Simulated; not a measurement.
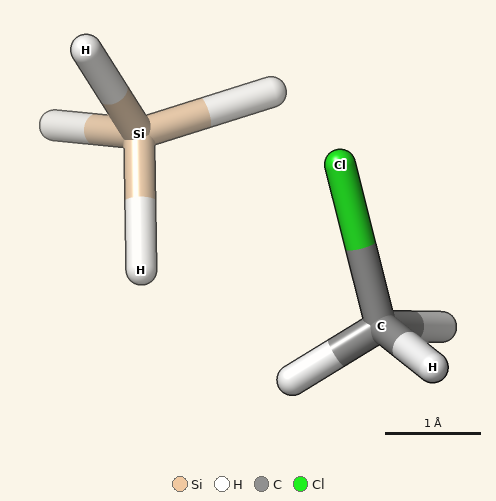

Figure 1. The input geometry (stick view, seen at a tilt). Bond lengths as drawn: C–Cl 1.79 Å, C–H 1.11 Å and H–Si 1.50 to 1.51 Å.

**CH7ClSi: geometry relaxation (part 1 of 2)**

System: CH7ClSi.
Method: RKS PBE0-D4/def2-TZVP.

## Log
```
Functional definition: PBE0
  name "PBE0"
  cite "Adamo & Barone, J. Chem. Phys. 110, 6158 (1999) doi:10.1063/1.478522"
  cite "Perdew, Burke & Ernzerhof, Phys. Rev. Lett. 77, 3865 (1996) doi:10.1103/PhysRevLett.77.3865"
  parent pbe
  parameter a = 0.25
  parameter kappa = 0.804
  parameter beta = 0.06672455060314922
  exchange = (1 - a)*pbe_x(kappa = kappa, mu = beta*pi^2/3) + a*exact_x
  correlation = pbe_c(beta = beta)
1024 factors; their error is unknown
mean field evaluation 1: about -21540.1099 eV, gradient 3.5e1 eV
mean field evaluation 2: about -21539.0759 eV, gradient 3.9e1 eV
mean field evaluation 4: about -21542.9316 eV, gradient 9.8e-1 eV
mean field evaluation 8: about -21542.9984 eV, gradient 2.6e-1 eV
mean field -21542.99845008 eV, -791.6905906717 hartree, gradient 7.5e-5 eV, S^2 0.000000; 0 other end points of the search recorded, 0 dependent functions left out
the calculation of the forces begins
reference -21542.99848370 eV, -791.6905919071 hartree; 22, 22 occupied and 125, 125 virtual orbitals, 1024 factors
relax step   1: F+E_penalty+E_count = -21543.12783002 eV  Δ(F+E_penalty+E_count) = +0.000e0 eV  max|allowed force component| = 6.049e-1 eV/Å  Δτ_max = 0.0000 Å  (24 SCF iters, accepted)
these checks for a lower state are left out or cut short: starts, cluster_reference, orbital_swaps, neighbouring_geometries, increment
1024 factors; their error is unknown
mean field evaluation 16: about -21542.8911 eV, gradient 4.5e0 eV
mean field -21543.03516106 eV, -791.6919397752 hartree, gradient 1.3e-5 eV, S^2 0.000000; 0 other end points of the search recorded, 0 dependent functions left out
[... from here on the field's lines of each further geometry are left out, up to the last ...]
relax step   2: F+E_penalty+E_count = -21543.15809219 eV  Δ(F+E_penalty+E_count) = -3.026e-2 eV  max|allowed force component| = 2.695e-1 eV/Å  Δτ_max = 0.1949 Å  (28 SCF iters, accepted)
relax step   3: F+E_penalty+E_count = -21543.16312503 eV  Δ(F+E_penalty+E_count) = -5.033e-3 eV  max|allowed force component| = 1.926e-1 eV/Å  Δτ_max = 0.0545 Å  (29 SCF iters, accepted)
relax step   4: F+E_penalty+E_count = -21543.16123316 eV  Δ(F+E_penalty+E_count) = +1.892e-3 eV  max|allowed force component| = 4.126e-1 eV/Å  Δτ_max = 0.0198 Å  (29 SCF iters, rejected (line search))
relax step   5: F+E_penalty+E_count = -21543.16475216 eV  Δ(F+E_penalty+E_count) = -1.627e-3 eV  max|allowed force component| = 1.017e-2 eV/Å  Δτ_max = 0.0096 Å  (29 SCF iters, accepted)
relax step   6: F+E_penalty+E_count = -21543.16516076 eV  Δ(F+E_penalty+E_count) = -4.086e-4 eV  max|allowed force component| = 2.914e-3 eV/Å  Δτ_max = 0.0337 Å  (28 SCF iters, accepted)
relax step   7: F+E_penalty+E_count = -21543.16546714 eV  Δ(F+E_penalty+E_count) = -3.064e-4 eV  max|allowed force component| = 2.637e-2 eV/Å  Δτ_max = 0.0565 Å  (29 SCF iters, accepted)
relax step   8: F+E_penalty+E_count = -21543.16582054 eV  Δ(F+E_penalty+E_count) = -3.534e-4 eV  max|allowed force component| = 4.207e-2 eV/Å  Δτ_max = 0.0438 Å  (28 SCF iters, accepted)
relax step   9: F+E_penalty+E_count = -21543.16573723 eV  Δ(F+E_penalty+E_count) = +8.331e-5 eV  max|allowed force component| = 1.317e-1 eV/Å  Δτ_max = 0.0957 Å  (27 SCF iters, rejected (line search))
relax step  10: F+E_penalty+E_count = -21543.16644193 eV  Δ(F+E_penalty+E_count) = -6.214e-4 eV  max|allowed force component| = 3.381e-2 eV/Å  Δτ_max = 0.0465 Å  (29 SCF iters, accepted)
relax step  11: F+E_penalty+E_count = -21543.16663924 eV  Δ(F+E_penalty+E_count) = -1.973e-4 eV  max|allowed force component| = 9.870e-2 eV/Å  Δτ_max = 0.0983 Å  (27 SCF iters, accepted)
relax step  12: F+E_penalty+E_count = -21543.16728976 eV  Δ(F+E_penalty+E_count) = -6.505e-4 eV  max|allowed force component| = 5.613e-2 eV/Å  Δτ_max = 0.0110 Å  (30 SCF iters, accepted)
relax step  13: F+E_penalty+E_count = -21543.16779454 eV  Δ(F+E_penalty+E_count) = -5.048e-4 eV  max|allowed force component| = 2.705e-3 eV/Å  Δτ_max = 0.0262 Å  (29 SCF iters, accepted)
relax step  14: F+E_penalty+E_count = -21543.16828525 eV  Δ(F+E_penalty+E_count) = -4.907e-4 eV  max|allowed force component| = 1.635e-2 eV/Å  Δτ_max = 0.0591 Å  (29 SCF iters, accepted)
relax step  15: F+E_penalty+E_count = -21543.16237062 eV  Δ(F+E_penalty+E_count) = +5.915e-3 eV  max|allowed force component| = 2.020e-1 eV/Å  Δτ_max = 0.1950 Å  (27 SCF iters, rejected (line search))
relax step  16: F+E_penalty+E_count = -21543.16824003 eV  Δ(F+E_penalty+E_count) = +4.522e-5 eV  max|allowed force component| = 6.274e-2 eV/Å  Δτ_max = 0.0183 Å  (29 SCF iters, rejected (line search))
relax step  17: F+E_penalty+E_count = -21543.16836251 eV  Δ(F+E_penalty+E_count) = -7.726e-5 eV  max|allowed force component| = 4.729e-3 eV/Å  Δτ_max = 0.0089 Å  (29 SCF iters, accepted)
relax step  18: F+E_penalty+E_count = -21543.16863565 eV  Δ(F+E_penalty+E_count) = -2.731e-4 eV  max|allowed force component| = 3.590e-2 eV/Å  Δτ_max = 0.0584 Å  (27 SCF iters, accepted)
relax step  19: F+E_penalty+E_count = -21543.16870466 eV  Δ(F+E_penalty+E_count) = -6.902e-5 eV  max|allowed force component| = 2.440e-2 eV/Å  Δτ_max = 0.0225 Å  (28 SCF iters, accepted)
relax step  20: F+E_penalty+E_count = -21543.16875828 eV  Δ(F+E_penalty+E_count) = -5.361e-5 eV  max|allowed force component| = 1.456e-2 eV/Å  Δτ_max = 0.0117 Å  (29 SCF iters, accepted)
the calculation of the forces begins
reference -21543.03912091 eV, -791.6920852969 hartree; 22, 22 occupied and 125, 125 virtual orbitals, 1024 factors
relax step  21: F+E_penalty+E_count = -21543.16878227 eV  Δ(F+E_penalty+E_count) = -2.399e-5 eV  max|allowed force component| = 4.220e-3 eV/Å  Δτ_max = 0.0119 Å  (29 SCF iters, accepted)
1024 factors; their error is unknown
mean field evaluation 160: about -21542.9204 eV, gradient 4.9e0 eV
```

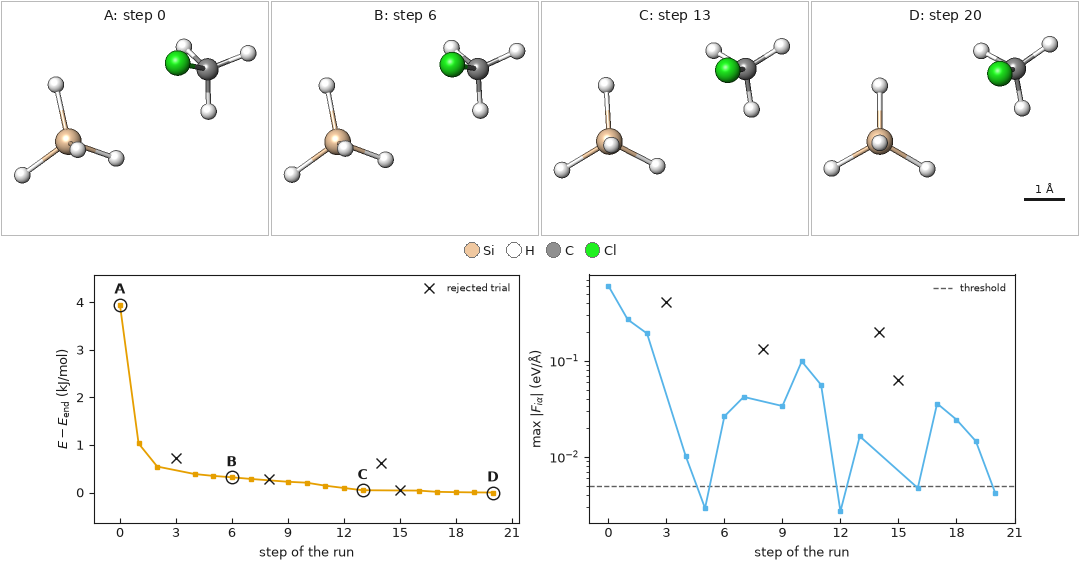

Figure 2. Frames of the relaxation (ball-and-stick view, seen at an oblique angle) above the curves, on which the letters mark them (the first geometry is step 0 here and step 1 in the log).

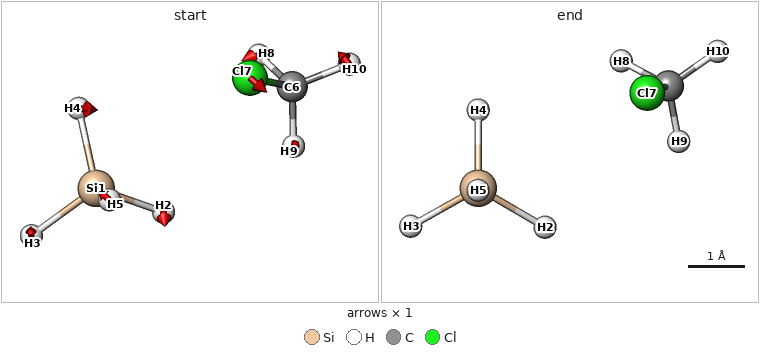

Figure 3. Before (left) and after (right) the relaxation, at one scale (ball-and-stick view, seen at an oblique angle). The red arrows give the displacements, at true length. The energy falls by 3.95 kJ/mol in 20 geometry steps. The largest force component goes from 0.6 to 0.0042 eV/Å. The line search rejected the trial steps at points 3, 8, 14, 15 (counted from 0) and went back. Cl7 moves most after the best rigid fit: 0.43 Å. By element the largest moves are Cl 0.43 Å, H 0.41 Å, C 0.07 Å, Si 0.04 Å. Among the contacts that change: C6–Cl7 1.793 → 1.773 Å, Si1–H3 1.506 → 1.487 Å, Si1–H2 1.504 → 1.485 Å, C6–H10 1.106 → 1.087 Å. (Atoms are counted from 1 in the order of the input.)

```
mean field -21543.03908723 eV, -791.6920840593 hartree, gradient 1.8e-5 eV, S^2 0.000000; 1 other end points of the search recorded, 0 dependent functions left out
the calculation of the forces begins
reference -21543.03912091 eV, -791.6920852969 hartree; 22, 22 occupied and 125, 125 virtual orbitals, 1024 factors
Total energy: -21543.16881595 eV, -791.6968515018 hartree
Atom 0 at     0.076512     0.194693    -1.932297 Å, force     0.000220     0.002134    -0.003108 eV/Å
Atom 1 at    -0.268715     1.326345    -1.035067 Å, force    -0.000030    -0.000409     0.002373 eV/Å
Atom 2 at    -0.582879     0.408366    -3.247501 Å, force    -0.000652    -0.001475    -0.000835 eV/Å
Atom 3 at    -0.423657    -1.074319    -1.345446 Å, force    -0.000274     0.000725     0.000731 eV/Å
Atom 4 at     1.544758     0.125115    -2.124032 Å, force     0.001038    -0.000771     0.000916 eV/Å
Atom 5 at    -0.207049    -0.184135     1.986831 Å, force    -0.004220     0.003427     0.001291 eV/Å
Atom 6 at     1.456293    -0.328802     1.389486 Å, force     0.002360    -0.000154    -0.001383 eV/Å
Atom 7 at    -0.833804    -0.882762     1.437556 Å, force    -0.000246    -0.001267    -0.000520 eV/Å
Atom 8 at    -0.546405     0.835841     1.822445 Å, force     0.000852    -0.001382    -0.000398 eV/Å
Atom 9 at    -0.215155    -0.420442     3.048125 Å, force     0.000953    -0.000829     0.000933 eV/Å
Dipole moment:    -0.329771     0.023165     0.180908 e Å
```

## Trajectory as extended XYZ (Å, eV, eV/Å), 21 frames, from step=1 to step=21
```
10
Properties=species:S:1:pos:R:3:forces:R:3 step=1 energy=-21543.12783
Si    0.0916    0.1807   -1.9698   -0.0328   0.0237  -0.0570
H    -0.5200    1.0787   -0.9299    0.1396  -0.1983  -0.2214
H    -0.4767    0.5596   -3.3123    0.1234  -0.0834   0.2914
H    -0.2600   -1.2498   -1.6793    0.0778   0.3102  -0.0614
H     1.5807    0.3636   -2.0006   -0.3219  -0.0464   0.0142
C    -0.2029   -0.1435    2.0449   -0.2405   0.0872   0.1311
Cl    1.2955   -0.6808    1.2199   -0.4029   0.1491   0.2613
H    -1.0207   -0.8445    1.7965    0.4864   0.3348   0.0943
H    -0.4607    0.8730    1.6944    0.2042  -0.5532   0.1526
H    -0.0270   -0.1371    3.1364   -0.0334  -0.0238  -0.6049
10
Properties=species:S:1:pos:R:3:forces:R:3 step=2 energy=-21543.15809
Si    0.0727    0.1925   -2.0356   -0.0095   0.0162  -0.0235
H    -0.5268    1.0802   -1.0004    0.0356  -0.0491  -0.0391
H    -0.4887    0.5691   -3.3649    0.0326  -0.0223   0.0766
H    -0.2764   -1.2236   -1.7443    0.0195   0.0624  -0.0015
H     1.5489    0.3666   -2.0589   -0.0697  -0.0135   0.0084
C    -0.1960   -0.1504    2.0998    0.0467  -0.0161  -0.0071
Cl    1.3542   -0.7056    1.4041   -0.2695   0.0953   0.0898
H    -0.9835   -0.8463    1.7959    0.1833   0.1267   0.0645
H    -0.4082    0.8510    1.7146    0.0602  -0.2002   0.0904
H    -0.0964   -0.1335    3.1898   -0.0292   0.0005  -0.2583
10
Properties=species:S:1:pos:R:3:forces:R:3 step=3 energy=-21543.16312
Si    0.0751    0.1883   -2.0151    0.0087  -0.0030   0.0139
H    -0.5176    1.0708   -0.9797   -0.0134   0.0206   0.0190
H    -0.4846    0.5640   -3.3385   -0.0112   0.0076  -0.0221
H    -0.2727   -1.2221   -1.7215   -0.0107  -0.0319   0.0047
H     1.5463    0.3579   -2.0367    0.0309   0.0035  -0.0058
C    -0.2003   -0.1457    2.0807    0.1768  -0.0635  -0.0696
Cl    1.3386   -0.6862    1.3556   -0.1926   0.0678   0.0788
H    -0.9835   -0.8379    1.7786    0.0245   0.0128   0.0156
H    -0.4169    0.8550    1.7133    0.0053  -0.0198   0.0252
H    -0.0845   -0.1440    3.1633   -0.0182   0.0059  -0.0596
10
Properties=species:S:1:pos:R:3:forces:R:3 step=4 energy=-21543.16123 accepted=F
Si    0.0776    0.1869   -2.0104   -0.0037   0.0040  -0.0002
H    -0.5049    1.0769   -0.9744   -0.0025   0.0085   0.0124
H    -0.4889    0.5635   -3.3315   -0.0053   0.0030  -0.0122
H    -0.2784   -1.2216   -1.7133   -0.0029  -0.0168   0.0070
H     1.5502    0.3482   -2.0446    0.0175  -0.0008   0.0009
C    -0.1874   -0.1509    2.0700   -0.4126   0.1188   0.2024
Cl    1.3318   -0.6678    1.3535    0.2296  -0.0742  -0.1160
H    -0.9791   -0.8388    1.7751    0.0714  -0.0051  -0.0221
H    -0.4289    0.8514    1.7205    0.0559  -0.0202  -0.0223
H    -0.0920   -0.1480    3.1552    0.0527  -0.0171  -0.0500
10
Properties=species:S:1:pos:R:3:forces:R:3 step=5 energy=-21543.16475
Si    0.0764    0.1874   -2.0122    0.0008  -0.0007   0.0013
H    -0.5157    1.0730   -0.9770    0.0012   0.0019   0.0041
H    -0.4854    0.5637   -3.3361   -0.0012   0.0003  -0.0002
H    -0.2740   -1.2240   -1.7188   -0.0008  -0.0029   0.0030
H     1.5491    0.3561   -2.0383    0.0036  -0.0014   0.0003
C    -0.1968   -0.1470    2.0770   -0.0060   0.0007  -0.0011
Cl    1.3318   -0.6803    1.3527   -0.0010   0.0032  -0.0063
H    -0.9816   -0.8380    1.7779    0.0055   0.0035   0.0024
H    -0.4191    0.8544    1.7160   -0.0005  -0.0043   0.0066
H    -0.0848   -0.1455    3.1589   -0.0016  -0.0001  -0.0102
10
Properties=species:S:1:pos:R:3:forces:R:3 step=6 energy=-21543.16516
Si    0.0787    0.1847   -2.0021    0.0002  -0.0005  -0.0006
H    -0.5012    1.0805   -0.9685    0.0015   0.0009   0.0008
H    -0.4879    0.5582   -3.3250   -0.0004  -0.0002   0.0009
H    -0.2812   -1.2227   -1.6999   -0.0008   0.0002   0.0025
H     1.5526    0.3416   -2.0380    0.0003  -0.0011  -0.0003
C    -0.1992   -0.1464    2.0681   -0.0001   0.0004  -0.0029
Cl    1.3326   -0.6537    1.3321    0.0006   0.0019  -0.0004
H    -0.9783   -0.8392    1.7590    0.0003   0.0000  -0.0009
H    -0.4311    0.8590    1.7250   -0.0019   0.0002   0.0013
H    -0.0850   -0.1620    3.1494    0.0001  -0.0018  -0.0004
```

Run time: the PBE0-D4/def2-TZVP relaxation behind this (10 atoms in its input) took 36 s (wall time) on 4 threads of Arm Neoverse V1. The command was `dft run in.yaml --threads 4 --pin off --events-out ev --progress --plain --max-ram 9574MiB`. The host was shared, and the program was a development build.
